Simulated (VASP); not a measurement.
## A VASP study of CmAs (PBEsol + U): structure first, properties next

Aim: relax CmAs, then compute properties on the relaxed cell. The steps: full relaxation (PBEsol + U), single point with fields (PBEsol + U), band structure (PBEsol + U), density of states (PBEsol + U), bands along the symmetry lines (HSE06 + U), bands along the symmetry lines (PBEsol + U + SOC) and core-level energies (PBEsol + U). The start is a cell from a database of measured crystal structures.

Method: PBEsol, DFT+U (Cm f 7 eV), spin-polarised from a ferromagnetic start (one magnetic atom a cell); plane waves and PAW (Cm, As), in the first sound run; inputs show where later runs differ, in VASP 6.6.1.

## 1. Starting point

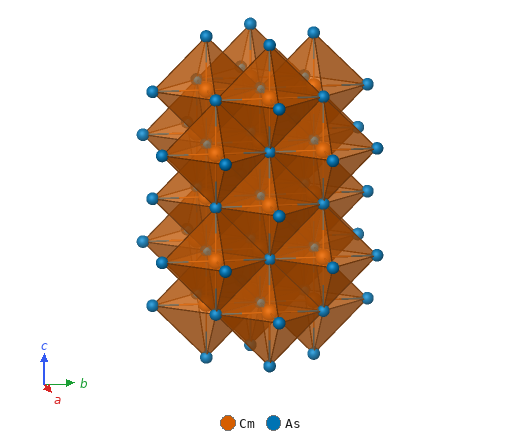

The starting structure, seen slightly off an axis (curium orange, arsenic blue). 1×1×2 cells are drawn. This picture shows the conventional cell, with its axes. Some periodic images of atoms are drawn too.

## 2. Full relaxation (PBEsol + U)

Properties are meant for the cell that this level of theory prefers, so cell and atoms are relaxed first (ISIF = 3) until forces and stress are small; EDIFFG sets the threshold. PBEsol restores the gradient expansion of exchange and is tuned for the cells of solids. A Hubbard U penalises fractional filling of the localised shell, which semilocal functionals favour.

The input, INCAR:

```
SYSTEM = CmAs
PREC = Accurate
ENCUT = 400
EDIFF = 1E-06
NELM = 100
ISMEAR = -1
SIGMA = 0.05
LREAL = .FALSE.
ALGO = Normal
GGA = PS
ISPIN = 2
MAGMOM = 7 0
LDAU = .TRUE.
LDAUTYPE = 2
LDAUL = 3 -1
LDAUU = 7 0
LDAUJ = 0 0
LDAUPRINT = 1
LASPH = .TRUE.
LMAXMIX = 6
LORBIT = 11
LWAVE = .FALSE.
LCHARG = .FALSE.
IBRION = 2
NSW = 60
ISIF = 3
EDIFFG = -0.01
```

The input, POSCAR:

```
CmAs
1.0
    0.0000000000      2.9505000000      2.9505000000
    2.9505000000      0.0000000000      2.9505000000
    2.9505000000      2.9505000000      0.0000000000
Cm As
1 1
Direct
    0.5000000000      0.5000000000      0.5000000000
    0.0000000000      0.0000000000      0.0000000000
```

The input, KPOINTS:

```
Automatic mesh
0
Gamma
6 6 6
0 0 0
```

The projector-augmented-wave data sets are Cm and As (PBE family, release 64).

The run is started by

```bash
$ mpirun -np 1 vasp_std
```

Output:

```text
[banner, memory and clock lines left out]
running    1 mpi-ranks, on    1 nodes
 distrk:  each k-point on    1 cores,    1 groups
 distr:  one band on    1 cores,    1 groups

 POSCAR found type information on POSCAR CmAs
 POSCAR found :  2 types and       2 ions
|                                                                             |
|               ----> ADVICE to this user running VASP <----                  |
|                                                                             |
|     You enforced a specific xc type in the INCAR file but a different       |
|     [... a line on the potential file left out ...]
|     I HOPE YOU KNOW WHAT YOU ARE DOING!                                     |
|                                                                             |

 LDA part: xc-table for (Slater+PW92), standard interpolation
 POSCAR, INCAR and KPOINTS ok, starting setup
 FFT: planning ... GRIDC
 FFT: planning ... GRID_SOFT
 FFT: planning ... GRID
 WAVECAR not read
 entering main loop
       N       E                     dE             d eps       ncg     rms          rms(c)
DAV:   1     0.148791493190E+03    0.14879E+03   -0.94069E+03  1232   0.125E+03
DAV:   2     0.245144213903E+01   -0.14634E+03   -0.13854E+03  1448   0.254E+02
DAV:   3    -0.185598484706E+02   -0.21011E+02   -0.20302E+02  1390   0.959E+01
DAV:   4    -0.202501930362E+02   -0.16903E+01   -0.16821E+01  2119   0.218E+01
DAV:   5    -0.202671776748E+02   -0.16985E-01   -0.16975E-01  1500   0.207E+00    0.330E+01
DAV:   6    -0.244741748946E+02   -0.42070E+01   -0.18068E+01  1550   0.507E+01    0.285E+01
DAV:   7    -0.253060721466E+02   -0.83190E+00   -0.14251E+00  1719   0.954E+00    0.142E+01
DAV:   8    -0.244532885133E+02    0.85278E+00   -0.11312E+00  1654   0.122E+01    0.110E+01
DAV:   9    -0.251238762201E+02   -0.67059E+00   -0.17439E-01  1744   0.318E+00    0.645E+00
DAV:  10    -0.252185164258E+02   -0.94640E-01   -0.38805E-02  1967   0.154E+00    0.217E+00
DAV:  11    -0.252077335860E+02    0.10783E-01   -0.23726E-02  1724   0.136E+00    0.104E+00
DAV:  12    -0.252148802000E+02   -0.71466E-02   -0.37413E-03  1733   0.720E-01    0.214E-01
DAV:  13    -0.252151832935E+02   -0.30309E-03   -0.64952E-04  1647   0.189E-01    0.155E-01
DAV:  14    -0.252152164167E+02   -0.33123E-04   -0.13502E-04  1803   0.102E-01    0.421E-02
DAV:  15    -0.252152195609E+02   -0.31442E-05   -0.15989E-05  2067   0.277E-02    0.461E-02
DAV:  16    -0.252152195675E+02   -0.65597E-08   -0.22412E-06  1309   0.138E-02
   1 F= -.25215220E+02 E0= -.25213652E+02  d E =-.252152E+02  mag=     7.0033
 curvature:   0.00 expect dE= 0.000E+00 dE for cont linesearch  0.000E+00
 trial: gam= 0.00000 g(F)=  0.147E-64 g(S)=  0.396E-03 ort = 0.000E+00 (trialstep = 0.100E+01)
 search vector abs. value=  0.396E-03
 bond charge predicted
       N       E                     dE             d eps       ncg     rms          rms(c)
DAV:   1    -0.252296603265E+02   -0.14441E-01   -0.20962E-01  2051   0.334E+00    0.142E+00
DAV:   2    -0.252149162334E+02    0.14744E-01   -0.42343E-02  1988   0.185E+00    0.378E-01
DAV:   3    -0.252141057458E+02    0.81049E-03   -0.10254E-02  2132   0.560E-01    0.249E-01
DAV:   4    -0.252145014857E+02   -0.39574E-03   -0.11795E-03  2106   0.234E-01    0.136E-01
DAV:   5    -0.252147225252E+02   -0.22104E-03   -0.24278E-04  2089   0.660E-02    0.123E-01
DAV:   6    -0.252149874588E+02   -0.26493E-03   -0.15296E-04  2142   0.788E-02    0.815E-02
DAV:   7    -0.252152280746E+02   -0.24062E-03   -0.47075E-04  2217   0.133E-01    0.427E-02
DAV:   8    -0.252152434870E+02   -0.15412E-04   -0.38426E-05  2081   0.354E-02    0.228E-02
DAV:   9    -0.252152427785E+02    0.70846E-06   -0.37730E-06  1493   0.152E-02
   2 F= -.25215243E+02 E0= -.25213669E+02  d E =-.232110E-04  mag=     7.0023
 trial-energy change:   -0.000023  1 .order   -0.000041   -0.000396    0.000313
 step:   0.5201(harm=  0.5580)  dis= 0.00000  next Energy=   -25.215320 (dE=-0.100E-03)
 bond charge predicted
       N       E                     dE             d eps       ncg     rms          rms(c)
DAV:   1    -0.252187053903E+02   -0.34619E-02   -0.48680E-02  2072   0.161E+00    0.655E-01
DAV:   2    -0.252152298716E+02    0.34755E-02   -0.10243E-02  2009   0.891E-01    0.173E-01
DAV:   3    -0.252150544942E+02    0.17538E-03   -0.24611E-03  2118   0.273E-01    0.133E-01
DAV:   4    -0.252151421239E+02   -0.87630E-04   -0.23559E-04  2035   0.108E-01    0.670E-02
DAV:   5    -0.252151970169E+02   -0.54893E-04   -0.55636E-05  2165   0.339E-02    0.626E-02
DAV:   6    -0.252152639491E+02   -0.66932E-04   -0.41262E-05  2088   0.436E-02    0.387E-02
DAV:   7    -0.252153178367E+02   -0.53888E-04   -0.11706E-04  2243   0.653E-02    0.181E-02
DAV:   8    -0.252153200385E+02   -0.22019E-05   -0.64450E-06  1626   0.140E-02    0.753E-03
DAV:   9    -0.252153206564E+02   -0.61790E-06   -0.81325E-07  1039   0.657E-03
   3 F= -.25215321E+02 E0= -.25213751E+02  d E =-.101089E-03  mag=     7.0028
 curvature:  -0.28 expect dE=-0.901E-08 dE for cont linesearch -0.901E-08
 trial: gam= 0.00000 g(F)=  0.477E-60 g(S)=  0.325E-07 ort =-0.359E-05 (trialstep = 0.904E+00)
 search vector abs. value=  0.326E-07
 reached required accuracy - stopping structural energy minimisation
```

It took 92 s on 1 MPI rank of Intel Xeon Platinum 8375C at 2.90GHz (Ice Lake), shared host; peak memory 0.19 GiB.

The logs omit lines about the potential files and the build; timing stands in the text.

Parts of OUTCAR (step 2):

```text
ion  position               nearest neighbor table
   1  0.500  0.500  0.500-   2 2.95   2 2.95   2 2.95   2 2.95   2 2.95   2 2.95
   2  0.000  0.000  0.000-   1 2.95   1 2.95   1 2.95   1 2.95   1 2.95   1 2.95

  LATTYP: Found a face centered cubic cell.
 ALAT       =     5.9010000000

 Subroutine GETGRP returns: Found 48 space group operations
 (whereof 48 operations were pure point group operations)

The static configuration has the point symmetry O_h .

 Found     16 irreducible k-points:

   k-points           NKPTS =     16   k-points in BZ     NKDIM =     16   number of bands    NBANDS=     19

   dimension x,y,z NGX =    28 NGY =   28 NGZ =   28
   dimension x,y,z NGXF=    56 NGYF=   56 NGZF=   56

   ENCUT  =  400.0 eV  29.40 Ry    5.42 a.u.   6.80  6.80  6.80*2*pi/ulx,y,z

   NELECT =      23.0000    total number of electrons

 k-points in reciprocal lattice and weights: Automatic mesh
   0.00000000  0.00000000  0.00000000       0.005
   0.16666667  0.00000000  0.00000000       0.037
   0.33333333  0.00000000  0.00000000       0.037
   0.50000000  0.00000000  0.00000000       0.019
   0.16666667  0.16666667  0.00000000       0.028
   0.33333333  0.16666667  0.00000000       0.111
   0.50000000  0.16666667  0.00000000       0.111
  -0.33333333  0.16666667  0.00000000       0.111
  -0.16666667  0.16666667  0.00000000       0.056
[...]
-0.33333333  0.33333333  0.16666667       0.111
  -0.33333333  0.50000000  0.16666667       0.056

atom =   1  type =  1  l = 3

 onsite density matrix

spin component  1

  0.9953  0.0000  0.0004 -0.0000  0.0000  0.0000  0.0000
  0.0000  0.9943  0.0000  0.0000 -0.0000 -0.0000 -0.0000
  0.0004  0.0000  0.9951 -0.0000 -0.0000 -0.0000  0.0000
 -0.0000  0.0000 -0.0000  0.9957 -0.0000  0.0000  0.0000
  0.0000 -0.0000 -0.0000 -0.0000  0.9951  0.0000 -0.0004
  0.0000 -0.0000 -0.0000  0.0000  0.0000  0.9947 -0.0000
  0.0000 -0.0000  0.0000  0.0000 -0.0004 -0.0000  0.9953

spin component  2

  0.0086  0.0000  0.0034  0.0000 -0.0000 -0.0000 -0.0000
  0.0000  0.0005 -0.0000 -0.0000  0.0000  0.0000  0.0000
  0.0034 -0.0000  0.0068  0.0000  0.0000  0.0000 -0.0000
  0.0000 -0.0000  0.0000  0.0112  0.0000 -0.0000  0.0000
 -0.0000  0.0000  0.0000  0.0000  0.0068 -0.0000 -0.0034
 -0.0000  0.0000  0.0000 -0.0000 -0.0000  0.0042  0.0000
 -0.0000  0.0000 -0.0000  0.0000 -0.0034  0.0000  0.0086

 occupancies and eigenvectors

  o =  0.0005  v =  0.0000  0.0000  0.0000  0.0000  0.0000  0.0000  0.0000  0.0000 -1.0000 -0.0000  0.0000  0.0000  0.0000  0.0000      0.0000  0.0000  0.0000  0.0000  0.0000  0.0000  0.0000  0.0000  0.0000  0.0000  0.0000  0.0000  0.0000  0.0000
  o =  0.0042  v =  0.0000  0.0000  0.0000  0.0000  0.0000  0.0000  0.0000  0.6124  0.0000 -0.7906 -0.0000 -0.0011  0.0013 -0.0008      0.0000  0.0000  0.0000  0.0000  0.0000  0.0000  0.0000  0.0000  0.0000  0.0000  0.0000  0.0000  0.0000  0.0000
  o =  0.0042  v =  0.0000  0.0000  0.0000  0.0000  0.0000  0.0000  0.0000  0.0008  0.0000 -0.0011 -0.0000  0.7906  0.0040  0.6124      0.0000  0.0000  0.0000  0.0000  0.0000  0.0000  0.0000  0.0000  0.0000  0.0000  0.0000  0.0000  0.0000  0.0000
  o =  0.0042  v =  0.0000  0.0000  0.0000  0.0000  0.0000  0.0000  0.0000  0.0008 -0.0000 -0.0011 -0.0000  0.0032 -1.0000  0.0025      0.0000  0.0000  0.0000  0.0000  0.0000  0.0000  0.0000  0.0000  0.0000  0.0000  0.0000  0.0000  0.0000  0.0000
  o =  0.0112  v =  0.0000  0.0000  0.0000  0.0000  0.0000  0.0000  0.0000  0.0000 -0.0000  0.0000 -1.0000  0.0018  0.0000 -0.0023      0.0000  0.0000  0.0000  0.0000  0.0000  0.0000  0.0000  0.0000  0.0000  0.0000  0.0000  0.0000  0.0000  0.0000
  o =  0.0112  v =  0.0000  0.0000  0.0000  0.0000  0.0000  0.0000  0.0000  0.7906 -0.0000  0.6124  0.0000  0.0000  0.0000 -0.0000      0.0000  0.0000  0.0000  0.0000  0.0000  0.0000  0.0000  0.0000  0.0000  0.0000  0.0000  0.0000  0.0000  0.0000
  o =  0.0112  v =  0.0000  0.0000  0.0000  0.0000  0.0000  0.0000  0.0000 -0.0000  0.0000  0.0000  0.0029  0.6124 -0.0000 -0.7906      0.0000  0.0000  0.0000  0.0000  0.0000  0.0000  0.0000  0.0000  0.0000  0.0000  0.0000  0.0000  0.0000  0.0000
  o =  0.9943  v =  0.0000 -1.0000 -0.0000 -0.0000 -0.0000 -0.0000 -0.0000  0.0000  0.0000  0.0000  0.0000  0.0000  0.0000  0.0000      0.0000  0.0000  0.0000  0.0000  0.0000  0.0000  0.0000  0.0000  0.0000  0.0000  0.0000  0.0000  0.0000  0.0000
  o =  0.9947  v = -0.0003 -0.0000  0.0004 -0.0000  0.6377  0.5911  0.4939  0.0000  0.0000  0.0000  0.0000  0.0000  0.0000  0.0000      0.0000  0.0000  0.0000  0.0000  0.0000  0.0000  0.0000  0.0000  0.0000  0.0000  0.0000  0.0000  0.0000  0.0000
  o =  0.9947  v =  0.0019  0.0000 -0.0024  0.0000  0.4673 -0.8066  0.3620  0.0000  0.0000  0.0000  0.0000  0.0000  0.0000  0.0000      0.0000  0.0000  0.0000  0.0000  0.0000  0.0000  0.0000  0.0000  0.0000  0.0000  0.0000  0.0000  0.0000  0.0000
  o =  0.9947  v = -0.6124 -0.0000  0.7906 -0.0000  0.0011 -0.0028  0.0009  0.0000  0.0000  0.0000  0.0000  0.0000  0.0000  0.0000      0.0000  0.0000  0.0000  0.0000  0.0000  0.0000  0.0000  0.0000  0.0000  0.0000  0.0000  0.0000  0.0000  0.0000
  o =  0.9957  v =  0.0000 -0.0000 -0.0000  0.0422  0.6118 -0.0000 -0.7899  0.0000  0.0000  0.0000  0.0000  0.0000  0.0000  0.0000      0.0000  0.0000  0.0000  0.0000  0.0000  0.0000  0.0000  0.0000  0.0000  0.0000  0.0000  0.0000  0.0000  0.0000
  o =  0.9957  v =  0.7906 -0.0000  0.6124 -0.0000  0.0000 -0.0000  0.0000  0.0000  0.0000  0.0000  0.0000  0.0000  0.0000  0.0000      0.0000  0.0000  0.0000  0.0000  0.0000  0.0000  0.0000  0.0000  0.0000  0.0000  0.0000  0.0000  0.0000  0.0000
  o =  0.9957  v = -0.0000  0.0000 -0.0000 -0.9991  0.0258 -0.0000 -0.0334  0.0000  0.0000  0.0000  0.0000  0.0000  0.0000  0.0000      0.0000  0.0000  0.0000  0.0000  0.0000  0.0000  0.0000  0.0000  0.0000  0.0000  0.0000  0.0000  0.0000  0.0000

 average (electrostatic) potential at core
       1 -86.9471       2 -45.9458

 E-fermi :   7.1612

 spin component 1
 k-point     1 :       0.0000    0.0000    0.0000
  band No.  band energies     occupation
    ...
      8       1.0807      1.00000
      9       1.2109      1.00000
     10       1.3653      1.00000
     11       1.3653      1.00000
     12       1.3653      1.00000
     13       8.1295      0.00000
     14       8.1295      0.00000
     15       8.1295      0.00000
     16       8.3384      0.00000
     17       8.3384      0.00000
    ...

 k-point     2 :       0.1667    0.0000    0.0000
  band No.  band energies     occupation
    ...
     11       1.3329      1.00000
     12       1.3668      1.00000
     13       5.8633      1.00000
     14       6.6614      0.99995
     15       6.6614      0.99995
     16       8.8490      0.00000
     17       8.9161      0.00000
     18       8.9161      0.00000
     19      11.2636      0.00000

 k-point     3 :       0.3333    0.0000    0.0000
  band No.  band energies     occupation
    ...
     11       1.2828      1.00000
     12       1.3698      1.00000
     13       3.6649      1.00000
     14       5.4355      1.00000
     15       5.4355      1.00000
     16       9.5772      0.00000
     17      10.1525      0.00000
     18      10.1525      0.00000
     19      13.4731      0.00000

 k-point     4 :       0.5000    0.0000    0.0000
  band No.  band energies     occupation
    ...
     11       1.3714      1.00000
     12       1.4667      1.00000
     13       2.5102      1.00000
     14       4.9905      1.00000
     15       4.9905      1.00000
     16      11.1579      0.00000
     17      11.1579      0.00000
     18      11.2385      0.00000
     19      11.2392      0.00000

 k-point     5 :       0.1667    0.1667    0.0000
  band No.  band energies     occupation
    ...
     11       1.3379      1.00000
     12       1.3379      1.00000
     13       5.2394      1.00000
     14       7.1367      0.62024
     15       7.1367      0.62024
     16       7.6884      0.00003
     17       9.6378      0.00000
     18      10.0723      0.00000
     19      10.2017      0.00000

 k-point     6 :       0.3333    0.1667    0.0000
  band No.  band energies     occupation
    ...
     11       1.3005      1.00000
     12       1.3389      1.00000
     13       4.0843      1.00000
     14       5.7997      1.00000
     15       6.2566      1.00000
     16       8.2094      0.00000
     17      10.4935      0.00000
     18      10.5573      0.00000
     19      11.9922      0.00000

  Total        0.0006704      0.0006704      0.0006704     -0.0000000      0.0000000      0.0000000
  in kB        0.0209672      0.0209672      0.0209672     -0.0000000      0.0000000      0.0000000
  external PRESSURE =       0.0209672 kB  Pullay stress =       0.0000000 kB

  energy-cutoff  :      400.00
  volume of cell :       51.23
      direct lattice vectors                 reciprocal lattice vectors
     0.000000000  2.947762576  2.947762576    -0.169620174  0.169620174  0.169620174
     2.947762576 -0.000000000  2.947762576     0.169620174 -0.169620174  0.169620174
     2.947762576  2.947762576  0.000000000     0.169620174  0.169620174 -0.169620174

 POSITION                                       TOTAL-FORCE (eV/Angst)
 -----------------------------------------------------------------------------------
      2.94776      2.94776      2.94776        -0.000000     -0.000000      0.000000
      0.00000      0.00000      0.00000         0.000000      0.000000     -0.000000
 -----------------------------------------------------------------------------------
    total drift:                                0.000000      0.000000      0.000000

  FREE ENERGIE OF THE ION-ELECTRON SYSTEM (eV)
  ---------------------------------------------------
  free  energy   TOTEN  =       -25.2153206564 eV

  energy  without entropy=      -25.2121805584  energy(sigma->0) =      -25.21375061

 reached required accuracy - stopping structural energy minimisation

 total charge
# of ion       s       p       d       f       tot
--------------------------------------------------
    1        2.157   6.238   0.759   6.994  16.149
    2        1.211   1.646   0.017   0.000   2.874
--------------------------------------------------
tot          3.369   7.884   0.776   6.994  19.023

 magnetization (x)
# of ion       s       p       d       f       tot
--------------------------------------------------
    1        0.017  -0.103   0.128   6.903   6.945
    2       -0.013  -0.099   0.005   0.000  -0.107
--------------------------------------------------
tot          0.005  -0.203   0.132   6.903   6.838

[... 6 further parts left out ...]
```

CONTCAR:

```
CmAs
   1.00000000000000
     0.0000000000000000    2.9477625755290537    2.9477625755290537
     2.9477625755290537   -0.0000000000000000    2.9477625755290537
     2.9477625755290537    2.9477625755290537    0.0000000000000000
  Cm              As
     1     1
Direct
     0.5000000000000000    0.5000000000000000    0.5000000000000000
     0.0000000000000000    0.0000000000000000    0.0000000000000000
```

The cell holds one magnetic atom, so no antiferromagnetic order fits into it. The k-mesh is coarse for a metal. The PAW data sets were made with PBE, which is usual practice but a small mismatch for other functionals. The run keeps the 48 symmetry operations of its start, so it cannot find a distortion of lower symmetry.

Little changed from the start: no atom moved by 0.005 Å and no cell edge by 0.1 %.

Numbers from this step:

```
electrons                                         : 23
bands                                             : 19
irreducible k-points                              : 16
symmetry operations                               : 48
free energy (TOTEN)                               : -25.22 eV
energy at zero smearing                           : -25.21 eV
Fermi energy                                      : 7.161 eV
pressure                                          : 0.002097 GPa
moment of the cell, from the last line of the log : 7.003 μB
metallic                                          : yes
SCF cycles over all ionic steps                   : 34
```

Spin moment in the PAW sphere by atom:

```csv
atom,spin moment in the PAW sphere (μB)
Cm1,6.95
As2,-0.11
```

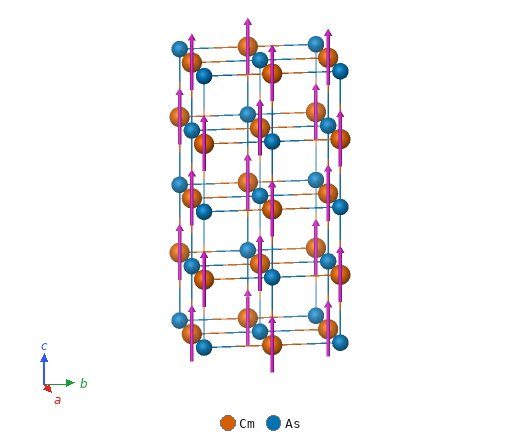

Spin moment in the PAW sphere as arrows, the longest 6.95 μB. Up and down stand for the sign. Arrows give size and sign along the axis of quantisation, drawn up and down the page. 1×1×2 conventional cells are drawn. Some periodic images of atoms are drawn too.

It ends with forces that vanish by symmetry and a pressure of 0.00 GPa. The volume lies -0.3 % from that of the database's start, which holds the thermal and zero-point expansion of its experiment.

[end of part 1 of 5]

[Lines on the potential files, build, host, timing and source positions are cut from VASP's logs without a mark.]

[Logs are printed without paths, hosts, clocks, repeated set-up lines and the standing remarks that a program may print on its own settings, such as how far it seeks lower states.]

[Hosts, paths, dates, database ids (printed as entryN), source tags and the programs' standing remarks are cut or masked in the printed files.]

[A measured line is paired with the nearest computed mode of its activity, which favours agreement.]

[In band tables of VASP the shares of atoms and orbitals are scaled to a sum of 1 inside the atoms' spheres.]
